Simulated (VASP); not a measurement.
# MoS2: structure and properties in VASP

What structure and properties does r2SCAN give MoS2, and how near are they to the measured ones? The steps: full relaxation (r2SCAN), second relaxation, single point with fields (r2SCAN), band structure (r2SCAN), total and projected DOS (r2SCAN), zone-centre phonons (r2SCAN), elastic constants (r2SCAN), optical spectrum (r2SCAN), independent-particle dielectric function (r2SCAN), bands along the symmetry lines (r2SCAN + SOC) and band structure (r2SCAN), changed input. Left out of this account: 1 further run (core levels: core levels are not valid at this level). The start is a cell from a database of measured crystal structures.

Calculated with VASP 6.6.1; r2SCAN; plane waves and PAW (Mo_sv, S), in the first sound run; inputs show where later runs differ.

The experiments to compare with:

“Pressure coefficients for direct optical transitions in MoS2, MoSe2, WS2, and WSe2 crystals and semiconductor to metal transitions” (2016, pmc:4877596) quotes from earlier work for MoS2, 2H (literature value): lattice constant c (c, literature experiment) 12.32 Å [literature value; a second literature value of 12.30 is listed beside it].

“Multiwavelength excitation Raman Scattering Analysis of bulk and 2 dimensional MoS2: Vibrational properties of atomically thin MoS2 layers” (2015, arxiv:1506.03228) reports for MoS2, 2H, by multiwavelength Raman scattering (natural single crystal, c-axis oriented, backscattering): Raman mode (E2g^2 at Gamma (low-frequency interlayer shear mode)) 32 cm⁻¹ [scale corrected to Si line at 520 cm-1]; Raman mode (E2g^1 at Gamma) 382.9 cm⁻¹ [scale corrected to Si line at 520 cm-1]; Raman mode (A1g at Gamma) 408.1 cm⁻¹ [scale corrected to Si line at 520 cm-1].

For MoS2, 2H hexagonal (bulk 2H-MoS2, 300 K), “A Comprehensive Multiphonon Spectral Analysis in MoS2” (2014, arxiv:1408.6748) quotes earlier work: infrared mode (E1u(Gamma)) 384 cm⁻¹ [Polar mode; TO or LO not stated]; infrared mode (A2u(Gamma)) 470 cm⁻¹ [Polar mode; TO or LO not stated].

“Tuning thermal conductivity in molybdenum disulfide by electrochemical intercalation” (2016, pmc:5078741) reports for MoS2, 2H, by picosecond interferometry (exfoliated bulk crystal; literature density and refractive index used): elastic constant C33 (C33) 52 GPa.

The database entry behind the starting cell differs from later determinations by our own check (about 0.3 % long), so it need not match the best structure at ambient conditions.

## (1) Set-up

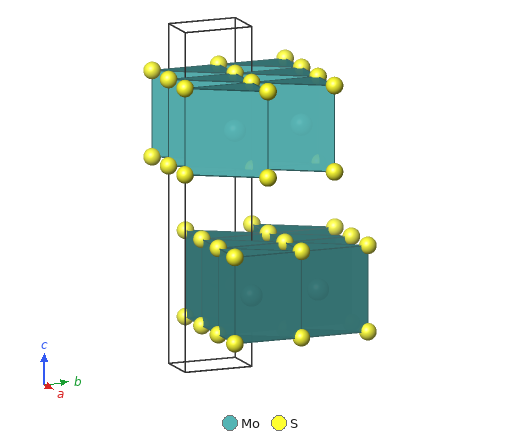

Start, viewed slightly off an axis; molybdenum teal, sulfur yellow. 3×2×1 cells are drawn. Some periodic images of atoms are drawn too.

As a file:

```xyz
6
Lattice="3.1690 0.0000 0.0000 -1.5845 2.7444 0.0000 0.0000 0.0000 12.3240" Properties=species:S:1:pos:R:3 pbc="T T T"
Mo    0.0000    1.8296    3.0810
Mo    1.5845    0.9148    9.2430
S     0.0000    1.8296    7.6779
S     1.5845    0.9148    1.5159
S     0.0000    1.8296   10.8081
S     1.5845    0.9148    4.6461
```

## (2) Full relaxation (r2SCAN)

The start need not lie at this functional's minimum. ISIF = 3 frees volume, shape and positions, and EDIFFG sets the threshold on forces and stress at which the search stops. r2SCAN adds the kinetic-energy density, costs more than a GGA and is run with LASPH.

The input, INCAR:

```
SYSTEM = MoS2
PREC = Accurate
ENCUT = 400
EDIFF = 1E-06
NELM = 100
ISMEAR = 0
SIGMA = 0.05
LREAL = .FALSE.
ALGO = Normal
METAGGA = R2SCAN
LASPH = .TRUE.
NBANDS = 32
LORBIT = 11
LWAVE = .FALSE.
LCHARG = .FALSE.
KPAR = 4
IBRION = 2
NSW = 60
ISIF = 3
EDIFFG = -0.01
```

The input, POSCAR:

```
MoS2
1.0
    3.1690000000      0.0000000000      0.0000000000
   -1.5845000000      2.7444345046      0.0000000000
    0.0000000000      0.0000000000     12.3240000000
Mo S
2 4
Direct
    0.3333333333      0.6666666667      0.2500000000
    0.6666666667      0.3333333333      0.7500000000
    0.3333333333      0.6666666667      0.6230000000
    0.6666666667      0.3333333333      0.1230000000
    0.3333333333      0.6666666667      0.8770000000
    0.6666666667      0.3333333333      0.3770000000
```

The input, KPOINTS:

```
Automatic mesh
0
Gamma
8 8 2
0 0 0
```

The projector-augmented-wave data sets are Mo_sv and S (PBE family, release 64).

Launch:

```sh
$ mpirun -np 4 vasp_std
```

The log of the run:

```text
[banner, memory and clock lines left out]
running    4 mpi-ranks, on    1 nodes
 distrk:  each k-point on    1 cores,    4 groups
 distr:  one band on    1 cores,    1 groups

 POSCAR found type information on POSCAR MoS
 POSCAR found :  2 types and       6 ions
|                                                                             |
|               ----> ADVICE to this user running VASP <----                  |
|                                                                             |
|     You enforced a specific xc type in the INCAR file but a different       |
|     [... a line on the potential file left out ...]
|     I HOPE YOU KNOW WHAT YOU ARE DOING!                                     |
|                                                                             |

 LDA part: xc-table for (None), standard interpolation
 POSCAR, INCAR and KPOINTS ok, starting setup
 FFT: planning ... GRIDC
 FFT: planning ... GRID_SOFT
 FFT: planning ... GRID
 WAVECAR not read
 entering main loop
       N       E                     dE             d eps       ncg     rms          rms(c)
DAV:   1     0.327593749013E+03    0.32759E+03   -0.26806E+04  1448   0.129E+03
DAV:   2    -0.894485793379E+02   -0.41704E+03   -0.40573E+03  1600   0.361E+02
DAV:   3    -0.109006285897E+03   -0.19558E+02   -0.19398E+02  1664   0.712E+01
DAV:   4    -0.109349851339E+03   -0.34357E+00   -0.34257E+00  1536   0.966E+00
DAV:   5    -0.109360057288E+03   -0.10206E-01   -0.10201E-01  1696   0.146E+00    0.380E+01
DAV:   6    -0.904032796104E+02    0.18957E+02   -0.22275E+01  1496   0.319E+01    0.133E+01
DAV:   7    -0.901251783220E+02    0.27810E+00   -0.44924E+00  1392   0.119E+01    0.664E+00
DAV:   8    -0.900412930870E+02    0.83885E-01   -0.95274E-01  1592   0.568E+00    0.364E+00
DAV:   9    -0.900429095162E+02   -0.16164E-02   -0.88080E-02  1600   0.177E+00    0.839E-01
DAV:  10    -0.900393195182E+02    0.35900E-02   -0.32366E-02  1568   0.987E-01    0.425E-01
DAV:  11    -0.900394038840E+02   -0.84366E-04   -0.16351E-03  1560   0.217E-01    0.282E-01
DAV:  12    -0.900392531349E+02    0.15075E-03   -0.85342E-04  1616   0.170E-01    0.111E-01
DAV:  13    -0.900392999108E+02   -0.46776E-04   -0.14744E-04  1632   0.777E-02    0.251E-02
DAV:  14    -0.900392991207E+02    0.79017E-06   -0.74947E-06  1504   0.169E-02
   1 F= -.90039299E+02 E0= -.90039299E+02  d E =-.900393E+02
 curvature:   0.00 expect dE= 0.000E+00 dE for cont linesearch  0.000E+00
 trial: gam= 0.00000 g(F)=  0.110E-01 g(S)=  0.725E-02 ort = 0.000E+00 (trialstep = 0.100E+01)
 search vector abs. value=  0.183E-01
 bond charge predicted
       N       E                     dE             d eps       ncg     rms          rms(c)
DAV:   1    -0.900888915295E+02   -0.49592E-01   -0.18536E+00  1360   0.953E+00    0.168E+00
DAV:   2    -0.900548934979E+02    0.33998E-01   -0.16228E-01  1352   0.273E+00    0.614E-01
DAV:   3    -0.900497752462E+02    0.51183E-02   -0.13747E-02  1616   0.636E-01    0.311E-01
DAV:   4    -0.900491069274E+02    0.66832E-03   -0.47757E-03  1488   0.453E-01    0.254E-01
DAV:   5    -0.900490359493E+02    0.70978E-04   -0.47965E-04  1632   0.122E-01    0.127E-01
DAV:   6    -0.900490372052E+02   -0.12559E-05   -0.14084E-04  1600   0.581E-02    0.306E-02
DAV:   7    -0.900490324308E+02    0.47744E-05   -0.39223E-05  1616   0.404E-02    0.117E-02
DAV:   8    -0.900490329311E+02   -0.50026E-06   -0.18595E-06  1024   0.798E-03
   2 F= -.90049033E+02 E0= -.90049033E+02  d E =-.973381E-02
[... from here on, the cycles between the ionic steps are left out ...]
   3 F= -.90049084E+02 E0= -.90049084E+02  d E =-.978464E-02
   4 F= -.90054074E+02 E0= -.90054074E+02  d E =-.499042E-02
   5 F= -.90056232E+02 E0= -.90056232E+02  d E =-.714797E-02
   6 F= -.90058055E+02 E0= -.90058055E+02  d E =-.182296E-02
   7 F= -.90062660E+02 E0= -.90062660E+02  d E =-.642816E-02
   8 F= -.90068043E+02 E0= -.90068043E+02  d E =-.118110E-01
   9 F= -.90063830E+02 E0= -.90063830E+02  d E =-.759855E-02
  10 F= -.90068802E+02 E0= -.90068802E+02  d E =-.125703E-01
  11 F= -.90068814E+02 E0= -.90068814E+02  d E =-.125823E-01
  12 F= -.90069284E+02 E0= -.90069284E+02  d E =-.470409E-03
  13 F= -.90069451E+02 E0= -.90069451E+02  d E =-.636705E-03
  14 F= -.90069463E+02 E0= -.90069463E+02  d E =-.648818E-03
 curvature:  -2.95 expect dE=-0.420E-03 dE for cont linesearch -0.626E-07
 trial: gam= 0.09771 g(F)=  0.423E-04 g(S)=  0.100E-03 ort =-0.214E-04 (trialstep = 0.343E+00)
 search vector abs. value=  0.345E-03
 bond charge predicted
       N       E                     dE             d eps       ncg     rms          rms(c)
DAV:   1    -0.900696053692E+02   -0.14350E-03   -0.44110E-03  1368   0.457E-01    0.909E-02
DAV:   2    -0.900695251399E+02    0.80229E-04   -0.57544E-04  1472   0.163E-01    0.443E-02
DAV:   3    -0.900695069953E+02    0.18145E-04   -0.55692E-05  1384   0.356E-02    0.166E-02
DAV:   4    -0.900695049491E+02    0.20462E-05   -0.11569E-05  1400   0.210E-02    0.131E-02
DAV:   5    -0.900695032620E+02    0.16870E-05   -0.90542E-07   672   0.603E-03    0.662E-03
DAV:   6    -0.900695019211E+02    0.13410E-05   -0.72233E-07   656   0.448E-03    0.158E-03
DAV:   7    -0.900695017430E+02    0.17805E-06   -0.11591E-07   640   0.244E-03
  15 F= -.90069502E+02 E0= -.90069502E+02  d E =-.389053E-04
 trial-energy change:   -0.000039  1 .order   -0.000039   -0.000048   -0.000030
 step:   0.8910(harm=  0.8910)  dis= 0.00158  next Energy=   -90.069525 (dE=-0.625E-04)
 reached required accuracy - stopping structural energy minimisation
```

Wall time 16 min (4 MPI ranks of AMD EPYC 7R43, shared host); peak memory 0.85 GiB.

The logs omit lines about the potential files and the build; timing stands in the text.

Parts of OUTCAR (step 2):

```text
ion  position               nearest neighbor table
   1  0.333  0.667  0.250-   4 2.41   6 2.41   4 2.41   6 2.41   4 2.41   6 2.41
   2  0.667  0.333  0.750-   3 2.41   5 2.41   3 2.41   5 2.41   3 2.41   5 2.41
   3  0.333  0.667  0.623-   2 2.41   2 2.41   2 2.41
   4  0.667  0.333  0.123-   1 2.41   1 2.41   1 2.41
   5  0.333  0.667  0.877-   2 2.41   2 2.41   2 2.41
   6  0.667  0.333  0.377-   1 2.41   1 2.41   1 2.41

  LATTYP: Found a hexagonal cell.
 ALAT       =     3.1690000000
 C/A-ratio  =     3.8889239508

 Subroutine GETGRP returns: Found 24 space group operations
 (whereof 12 operations were pure point group operations)

The static configuration has the point symmetry D_3d.
 The point group associated with its full space group is D_6h.

 Found     20 irreducible k-points:

   k-points           NKPTS =     20   k-points in BZ     NKDIM =     20   number of bands    NBANDS=     32

   dimension x,y,z NGX =    24 NGY =   24 NGZ =   80
   dimension x,y,z NGXF=    48 NGYF=   48 NGZF=  160

   ENCUT  =  400.0 eV  29.40 Ry    5.42 a.u.   5.17  5.17 20.10*2*pi/ulx,y,z

   NELECT =      52.0000    total number of electrons

 k-points in reciprocal lattice and weights: Automatic mesh
   0.00000000  0.00000000  0.00000000       0.008
   0.12500000  0.00000000  0.00000000       0.047
   0.25000000  0.00000000  0.00000000       0.047
   0.37500000 -0.00000000  0.00000000       0.047
   0.50000000  0.00000000  0.00000000       0.023
   0.12500000  0.12500000  0.00000000       0.047
   0.25000000  0.12500000  0.00000000       0.094
   0.37500000  0.12500000  0.00000000       0.094
   0.25000000  0.25000000  0.00000000       0.047
[...]
0.25000000  0.25000000  0.50000000       0.047
   0.37500000  0.25000000  0.50000000       0.047

 average (electrostatic) potential at core
       1 -80.6528       2 -80.6528       3 -88.0563       4 -88.0563       5 -88.0563
       6 -88.0563

 E-fermi :   7.0293

 k-point     1 :       0.0000    0.0000    0.0000
  band No.  band energies     occupation
    ...
     22       4.4716      2.00000
     23       4.4716      2.00000
     24       5.2362      2.00000
     25       5.7593      2.00000
     26       6.7188      2.00000
     27       9.0405      0.00000
     28       9.0405      0.00000
     29       9.0570      0.00000
     30       9.0570      0.00000
     31       9.2520      0.00000
    ...

 k-point     2 :       0.1250    0.0000    0.0000
  band No.  band energies     occupation
    ...
     22       4.1229      2.00000
     23       4.6656      2.00000
     24       5.4993      2.00000
     25       5.7281      2.00000
     26       6.3249      2.00000
     27       8.7233      0.00000
     28       8.8523      0.00000
     29       8.9756      0.00000
     30       8.9875      0.00000
     31       9.0236      0.00000
    ...

 k-point     3 :       0.2500    0.0000    0.0000
  band No.  band energies     occupation
    ...
     22       4.1753      2.00000
     23       4.4436      2.00000
     24       5.0378      2.00000
     25       5.3297      2.00000
     26       5.4267      2.00000
     27       8.1924      0.00000
     28       8.5556      0.00000
     29       8.6860      0.00000
     30       8.9009      0.00000
     31       9.1009      0.00000
    ...

  Total        0.0320177      0.0320177     -0.0480887      0.0000000      0.0000000     -0.0000000
  in kB        0.4573163      0.4573163     -0.6868631      0.0000000      0.0000000     -0.0000000
  external PRESSURE =       0.0759232 kB  Pullay stress =       0.0000000 kB

  energy-cutoff  :      400.00
  volume of cell :      112.17
      direct lattice vectors                 reciprocal lattice vectors
     3.182058583 -0.000000000 -0.000000000     0.314261970  0.181439233  0.000000000
    -1.591029292  2.755743569  0.000000000     0.000000000  0.362878466  0.000000000
    -0.000000000 -0.000000000 12.791941526     0.000000000 -0.000000000  0.078174216

 POSITION                                       TOTAL-FORCE (eV/Angst)
 -----------------------------------------------------------------------------------
     -0.00000      1.83716      3.19799        -0.000000      0.000000      0.000000
      1.59103      0.91858      9.59396         0.000000      0.000000      0.000000
     -0.00000      1.83716      8.04055         0.000000      0.000000      0.009861
      1.59103      0.91858      1.64458        -0.000000     -0.000000      0.009861
     -0.00000      1.83716     11.14737         0.000000      0.000000     -0.009861
      1.59103      0.91858      4.75140        -0.000000     -0.000000     -0.009861
 -----------------------------------------------------------------------------------
    total drift:                               -0.000000      0.000000     -0.000000

  FREE ENERGIE OF THE ION-ELECTRON SYSTEM (eV)
  ---------------------------------------------------
  free  energy   TOTEN  =       -90.0695017430 eV

  energy  without entropy=      -90.0695017430  energy(sigma->0) =      -90.06950174

 reached required accuracy - stopping structural energy minimisation

 total charge
# of ion       s       p       d       tot
------------------------------------------
    1        2.284   6.222   3.904  12.409
    2        2.284   6.222   3.904  12.409
    3        1.355   2.364   0.000   3.719
    4        1.355   2.364   0.000   3.719
    5        1.355   2.364   0.000   3.719
    6        1.355   2.364   0.000   3.719
--------------------------------------------------
tot          9.987  21.901   7.808  39.696

[... 3 further parts left out ...]
```

The gap is read on the k-mesh alone, so it is an upper bound where the band edges lie off the mesh. The bonds form layers, held to each other by dispersion, which r2SCAN holds only at short range, so the spacing between them may come out too wide. The PAW data sets were made with PBE, which is usual practice but a small mismatch for other functionals. The run keeps the 24 symmetry operations of its start, so it cannot find a distortion of lower symmetry.

Relaxation path:

```
step  energy less that of the first step (eV)  largest force (eV/Å)  pressure (GPa)  volume (Å³)
   1                                   0.0000                0.2388            0.57       107.18
   2                                  -0.0097                0.0645            0.32       108.16
   3                                  -0.0098                0.0531            0.31       108.23
   4                                  -0.0148                0.1198           -0.37       109.13
   5                                  -0.0169                0.1971           -1.13       110.18
   6                                  -0.0188                0.1808           -1.02       110.28
   7                                  -0.0234                0.1312           -0.70       110.55
   8                                  -0.0287                0.0312           -0.01       111.10
   9                                  -0.0245                0.1793            1.44       112.17
  10                                  -0.0295                0.0407            0.45       111.43
  11                                  -0.0295                0.0353            0.41       111.40
  12                                  -0.0300                0.0113            0.22       111.73
  13                                  -0.0302                0.0217           -0.03       112.21
  14                                  -0.0302                0.0148            0.02       112.12
  15                                  -0.0302                0.0099            0.01       112.17
```

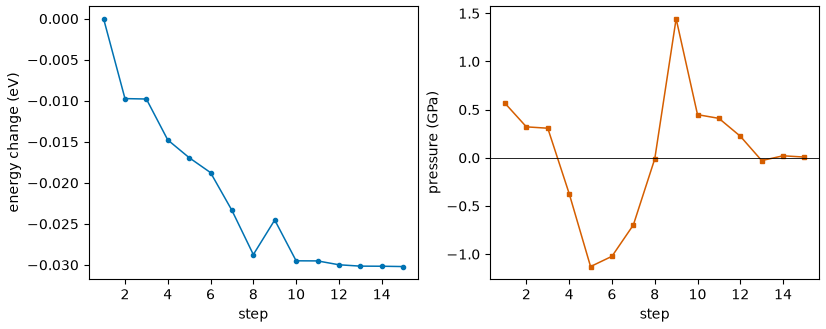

Energy and pressure along the relaxation.

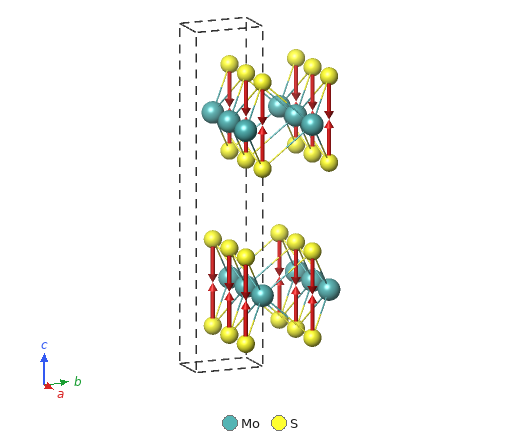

Displacements in the relaxation, exaggerated, measured against the changing cell; the longest in the cell stands for 0.07 Å. 3×2×1 cells are drawn.

```
conventional cell, symmetrised  before   after  change
                         a (Å)   3.169   3.182  +0.4 %
                         b (Å)   3.169   3.182  +0.4 %
                         c (Å)  12.324  12.792  +3.8 %
              volume (Å³/atom)   17.86   18.70  +4.7 %
```

The atoms that moved most (Å, as changes of fractional coordinates times the final cell):

```
atom     dx     dy      dz  length
  S3  0.000  0.000   0.071   0.071
  S5  0.000  0.000  -0.071   0.071
  S6  0.000  0.000  -0.071   0.071
  S4  0.000  0.000   0.071   0.071
```

Final coordinates:

```xyz
6
Lattice="3.1821 0.0000 0.0000 -1.5910 2.7557 0.0000 0.0000 0.0000 12.7919" Properties=species:S:1:pos:R:3 pbc="T T T"
Mo    0.0000    1.8372    3.1980
Mo    1.5910    0.9186    9.5940
S     0.0000    1.8372    8.0405
S     1.5910    0.9186    1.6446
S     0.0000    1.8372   11.1474
S     1.5910    0.9186    4.7514
```

This step gave:

```
electrons                       : 52
bands                           : 32
irreducible k-points            : 20
symmetry operations             : 24
free energy (TOTEN)             : -90.0695 eV
Fermi energy                    : 7.029 eV
pressure                        : 0.007592 GPa
metallic                        : no
valence top at k                : 0, 0, 0
conduction bottom at k          : 0.25, 0.125, 0
least direct gap at k           : 0.375, 0.25, 0
SCF cycles over all ionic steps : 124
gap on the k-mesh               : 1.280 eV
least direct gap on the k-mesh  : 2.040 eV
```

It ends with a largest force of 0.010 eV/Å and a pressure of 0.01 GPa. The volume lies +4.7 % from that of the database's start.

(Part 1 of 7 ends here.)

[Lines on the potential files, build, host, timing and source positions are cut from VASP's logs without a mark.]

[Logs are printed without paths, hosts, clocks, repeated set-up lines and the standing remarks that a program may print on its own settings, such as how far it seeks lower states.]

[Hosts, paths, dates, database ids (printed as entryN), source tags and the programs' standing remarks are cut or masked in the printed files.]

[A measured line is paired with the nearest computed mode of its activity, which favours agreement.]

[In band tables of VASP the shares of atoms and orbitals are scaled to a sum of 1 inside the atoms' spheres.]
